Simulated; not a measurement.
## SnO: single-point calculation

System: SnO (P4/nmm, 4 atoms in the cell).
Method: DFT, r2SCAN, PAW with the program's default frozen-core files, scalar-relativistic; levels at fixed fractional wave vectors of a strained or displaced cell, no spin polarisation.

The structure derives from an entry of the Crystallography Open Database. It belongs to a series of runs on one base structure; here: film at in-plane strain +0.005. Figures and captions count atoms from 1; the log counts them from 0 in places.

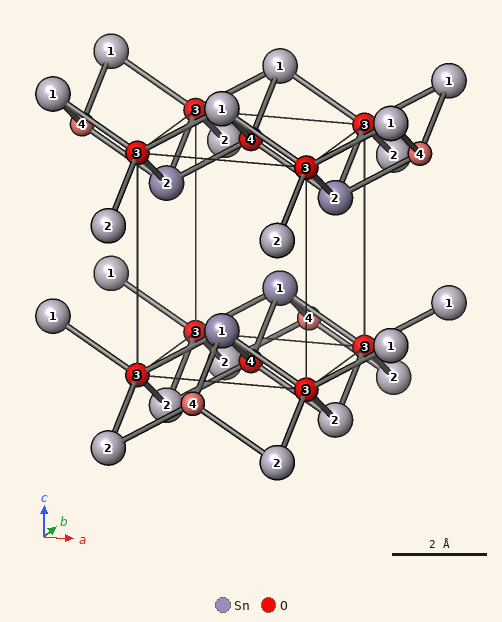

*The structure as given in the input (ball-and-stick view of the cell of the calculation, seen slightly off an axis; neighbours outside the cell are drawn fainter; atoms are numbered from 1 in the order of the input).*

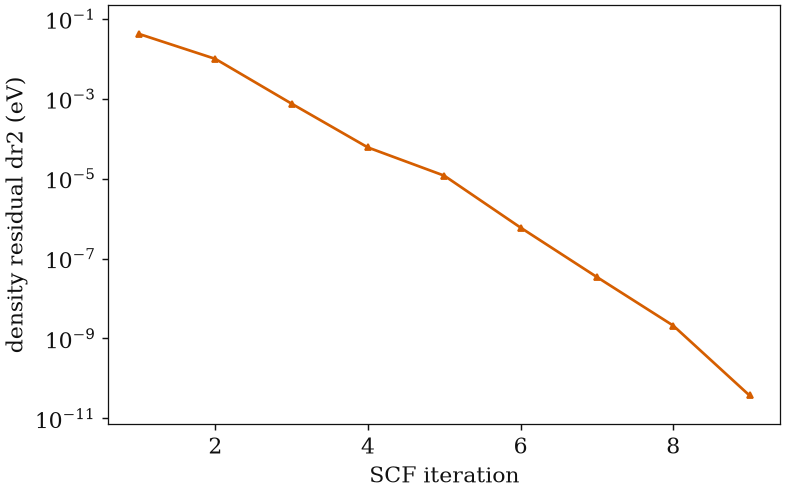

*Convergence of the self-consistent field: density residual dr2 against the SCF iteration.*

The residual falls at every step.

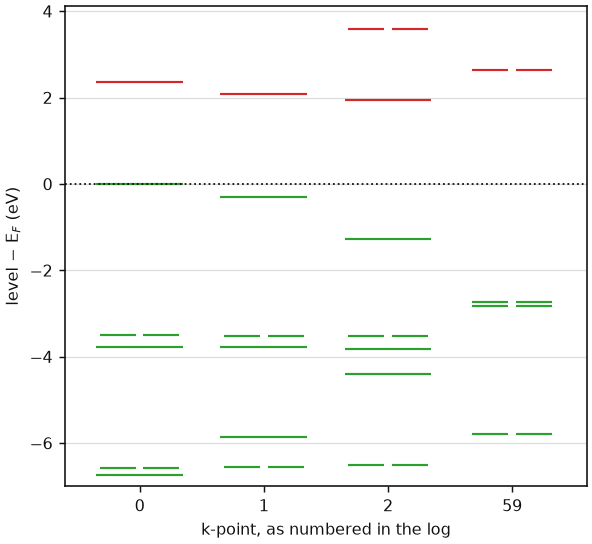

*Kohn–Sham levels near the Fermi level (dotted) at the few k-points that the log prints; levels within 0.02 eV of each other stand side by side.*

Among these points the highest filled and lowest empty levels are 1.95 eV apart; the gap on the full mesh, 0.44 eV, has an edge at a point that isn't printed.

The input that produced these results follows, with the program's output.

**Input file**
```yaml
crystal:
  lattice:
    - [3.82647919271, 0.0, 0.0]
    - [0.0, 3.82647919271, 0.0]
    - [0.0, 0.0, 4.91817431185]
  atoms:
    - { symbol: Sn, position: [0.5, 0.0, 0.231967656405] }
    - { symbol: Sn, position: [0.0, 0.5, 0.768032343595] }
    - { symbol: O, position: [0.0, 0.0, 0.0] }
    - { symbol: O, position: [0.5, 0.5, 0.0] }
kpoints:
  mp_grid: { grid: [8, 8, 6] }
scf:
  occupations: { method: fixed }
  convergence: { dr2_threshold: 1.0e-10 }
hamiltonian:
  xc: r2scan
  pseudopotentials: { kind: paw }
output:
  forces: true
  stress: true
  eigenstates:
    kpoints:
      - [0.0, 0.0, 0.0]
      - [0.5, 0.5, 0.0]
      - [0.0, 0.0, -0.5]
      - [-0.5, -0.5, -0.5]
      - [0.0, -0.5, -0.5]
      - [-0.5, 0.0, -0.5]
      - [0.0, -0.5, 0.0]
      - [-0.5, 0.0, 0.0]
  eigenvalues: true
```

Launched with:
```bash
dft run input.yaml --threads 1 --pin off --max-ram 3072MiB --backend cpu --events-out ev --progress --plain --runs-dir out
```

**What the program printed**
```
Engine: dft, x86_64-unknown-linux-gnu
Pseudopotentials: kind: paw
Pseudopotential: Sn, paw, valence charge 14, recommended cutoff 500 eV (meta_gga), Sn.paw
Pseudopotential: O, paw, valence charge 6, recommended cutoff 500 eV (meta_gga), O.paw
Functional definition: r2SCAN
  parameter k0 = 0.174
  parameter k1 = 0.065
  parameter a1 = 4.9479
  exchange = r2scan_x(k0 = k0, k1 = k1, a1 = a1)
  correlation = r2scan_c
Crystal: 4 atoms, lattice volume = 72.012 Å³
Basis set: ecut = 500 eV, 1801 PW (Γ), exchange–correlation on 120×120×144 points (64 copies of the dense FFT grid, shifted against one another)
Bands: 24, of which v1, the nominal top of the filled ones, is band 20 counted from 1 (19 counted from 0)
Symmetry: 16 space group operations
Space group: P4/nmm (ITA 129), of the structure as read, at distance tolerance 4.2e-5 Å
k-points: 60 of 384
Non-local potential: Sn, projectors of the file, l = 0: 2, l = 1: 2, l = 2: 2, l = 3: 2
Non-local potential: O, projectors of the file, l = 0: 2, l = 1: 2, l = 2: 1
PAW form: soft (Blöchl's): semilocal exchange-correlation on the pseudo side does not see the compensation charge
PAW frozen core: Sn, regenerated for the run's functional (the file was generated under x = pbe(κ = 0.804, μ = 0.2195149727645171), c = pbe(β = 0.06672455060314922))
PAW frozen core: O, regenerated for the run's functional (the file was generated under x = pbe(κ = 0.804, μ = 0.2195149727645171), c = pbe(β = 0.06672455060314922))
PAW one-centre angular grid: Sn, 590 points (default); XC on 249 of its mesh's 2787 points in the sphere
PAW one-centre angular grid: O, 302 points (default); XC on 160 Gauss nodes
Initial density: superposition of atomic densities (neutral atoms: chi_scale 0, normalization atom), corrected by the library's trained network
Initial wavefunctions: pseudopotential atomic-orbital guess
Functional: x = r2scan, c = r2scan; τ floored in thin density (d = 2e-4 eV/Å³)
SCF iter   1: F=—  HF=-13214.612164 eV  |F-HF|=—  |Δ(HF+E_count)|=         —  Δρ=8.10e-3  dr2=4.21e-2  dr2_τ=1.13e-1  ethr=1.77e-3  ⟨swp⟩=5.0  Hψ=5640  notcnv=0  defer=111
preconditioner: auto → Resta (q_TF=auto, 2.474 Å⁻¹)  ε∞=3.1  [insulator: Δε(μ)=0.421 eV  Ē_g=19.039 eV  n_scr=18 (ndim 8)  ℏωp=27.7 eV  f_vac=0.024  ε∞_Penn≈3.1]
SCF iter   2: F=—  HF=-13214.689719 eV  |F-HF|=—  |Δ(HF+E_count)|=   7.76e-2  Δρ=4.89e-3  dr2=1.00e-2  dr2_τ=8.39e-4  ethr=1.05e-4  ⟨swp⟩=2.1  Hψ=2652  notcnv=0  defer=114
SCF iter   3: F=—  HF=-13214.690175 eV  |F-HF|=—  |Δ(HF+E_count)|=   4.55e-4  Δρ=1.11e-3  dr2=7.55e-4  dr2_τ=1.01e-4  ethr=2.51e-5  ⟨swp⟩=3.0  Hψ=2710  notcnv=0  defer=117
SCF iter   4: F=—  HF=-13214.690292 eV  |F-HF|=—  |Δ(HF+E_count)|=   1.17e-4  Δρ=2.97e-4  dr2=6.05e-5  dr2_τ=4.74e-6  ethr=1.89e-6  ⟨swp⟩=2.0  Hψ=2120  notcnv=0  defer=117
SCF iter   5: F=—  HF=-13214.690301 eV  |F-HF|=—  |Δ(HF+E_count)|=   9.76e-6  Δρ=1.26e-4  dr2=1.19e-5  dr2_τ=7.49e-7  ethr=1.51e-7  ⟨swp⟩=2.0  Hψ=1958  notcnv=0  defer=3
SCF iter   6: F=—  HF=-13214.690301 eV  |F-HF|=—  |Δ(HF+E_count)|=   4.20e-7  Δρ=2.83e-5  dr2=5.96e-7  dr2_τ=2.10e-8  ethr=2.97e-8  ⟨swp⟩=2.0  Hψ=1952  notcnv=0
SCF iter   7: F=—  HF=-13214.690303 eV  |F-HF|=—  |Δ(HF+E_count)|=   1.63e-6  Δρ=6.97e-6  dr2=3.45e-8  dr2_τ=1.21e-9  ethr=1.49e-9  ⟨swp⟩=2.0  Hψ=2389  notcnv=0
SCF iter   8: F=—  HF=-13214.690303 eV  |F-HF|=—  |Δ(HF+E_count)|=   3.15e-8  Δρ=1.52e-6  dr2=2.10e-9  dr2_τ=1.02e-10  ethr=8.61e-11  ⟨swp⟩=2.0  Hψ=1935  notcnv=0
SCF iter   9: F=-13214.690303 eV  HF=-13214.690303 eV  |F-HF|=1.82e-12  |Δ(HF+E_count)|=  2.91e-10  Δρ=2.28e-7  dr2=3.74e-11  dr2_τ=3.30e-12  ethr=1.00e-12  ⟨swp⟩=5.3  Hψ=7650  notcnv=0
SCF 1 converged in 9 iterations: F = -13214.690303 eV  dr2 = 3.74e-11
  greatest PAW one-centre occupation: 0.994 electrons in one spin orbital (limit 2), on the Sn atom at site 1 (counted from 0), in its partial waves of l = 2
NSCF: frozen V_eff on 8 k-points
SCF converged after 9 iterations
Free energy (F): -13214.690303 eV
Harris-Foulkes:  -13214.690303 eV  (|F-HF|=1.82e-12)
Internal energy: -13214.690303 eV  (E = F + TS)
E sigma→0 (E₀):  -13214.690303 eV
Fermi energy:    9.507006 eV
--- Per-component energies (eV) ---
  E_band       = -227.580654
  E_kinetic    = 725.526621
  E_local      = -2771.614826  (includes V_loc(G=0)·N_el)
  E_nonlocal   = 29.911054
  E_hartree    = 1491.827085
  E_xc         = -896.487425
  E_vxc        = -419.871641  (∫ρ·V_xc dr)
  E_paw        = -8638.755444  (= ΣΔE_a)
  E_vpaw       = -801.577843  (= ΣTr[D̂ρ^β])
  E_aug_tail   = 0.002013  (compensation charges beyond the density's cutoff)
  E_vtau       = 26.389846  (kinetic-family band-sum trace: ∫τ·v_τ [+ j·A + Jᵃ·Aᵃ] dr)
  E_ewald      = -3156.506138
  E_core_change = 1.406758  (= ΣΔE_core)
  E_smearing   = -0.000000  (= −TS)
  E_closure    = 0.000000  (closes the sum)
  Σ components = -13214.690303   (vs F -13214.690303, Δ=0.00e0)
--- Forces (eV/Å), atoms counted from 1 ---
  atom   1  Sn     0.00000000     0.00000000    -0.00047749
  atom   2  Sn     0.00000000     0.00000000     0.00047749
  atom   3  O      0.00000000     0.00000000    -0.00000000
  atom   4  O      0.00000000     0.00000000     0.00000000
  max |Σ_I F_I| component: 1.67e-16 eV/Å
--- Stress (GPa, compression-positive) ---
       -0.892485       0.000000       0.000000
        0.000000      -0.892485       0.000000
        0.000000       0.000000      -0.010834
  P = ⅓ Tr σ = -0.5986 GPa (-5.986 kbar)
--- Band table (eV; the first three rows and the last of 60) ---
  k-point 0: bands = ["-13.3942", "-12.8549", "-12.8436", "-12.8436", "-12.8150", "-12.7856", "-12.7663", "-12.7627", "-12.7221", "-12.7221", "-11.8926", "-9.2661", "1.6377", "2.7653", "2.9175", "2.9175", "5.7354", "5.9994", "5.9994", "9.5070", "11.8722", "13.9728", "14.5530", "14.5530"]
  k-point 1: bands = ["-13.3910", "-12.8582", "-12.8380", "-12.8380", "-12.8124", "-12.7863", "-12.7664", "-12.7653", "-12.7284", "-12.7284", "-11.8847", "-9.2662", "1.0335", "2.9408", "2.9408", "3.6559", "5.7213", "5.9962", "5.9962", "9.2113", "11.5960", "13.8190", "13.8190", "14.0563"]
  k-point 2: bands = ["-13.3845", "-12.8648", "-12.8240", "-12.8240", "-12.8060", "-12.7873", "-12.7717", "-12.7668", "-12.7437", "-12.7437", "-11.8688", "-9.2663", "0.4239", "2.9883", "2.9883", "5.0966", "5.6935", "5.9894", "5.9894", "8.2300", "11.4526", "13.0986", "13.0986", "13.6767"]
  k-point 59: bands = ["-13.2906", "-13.2906", "-12.8242", "-12.8242", "-12.7939", "-12.7939", "-12.7489", "-12.7489", "-12.7152", "-12.7152", "-10.1452", "-10.1452", "0.2783", "0.2783", "3.7099", "3.7099", "6.6719", "6.6719", "6.7756", "6.7756", "12.1529", "12.1529", "13.7869", "13.7869"]
```

**Results in brief**

```tsv
quantity	value
outcome	converged
space group (tolerance 0.01 Å)	P4/nmm (129)
electrons treated	40
free energy	−13214.6903 eV
Fermi energy	9.507 eV
gap on the k-point mesh	0.44 eV
pressure	−0.60 GPa
largest force (length of the vector)	under 0.001 eV/Å
hardware	1 thread of Intel Xeon @ 2.90GHz (Ice Lake), 64 GiB of memory available, shared host
wall time	16 s
peak memory	0.56 GiB
```
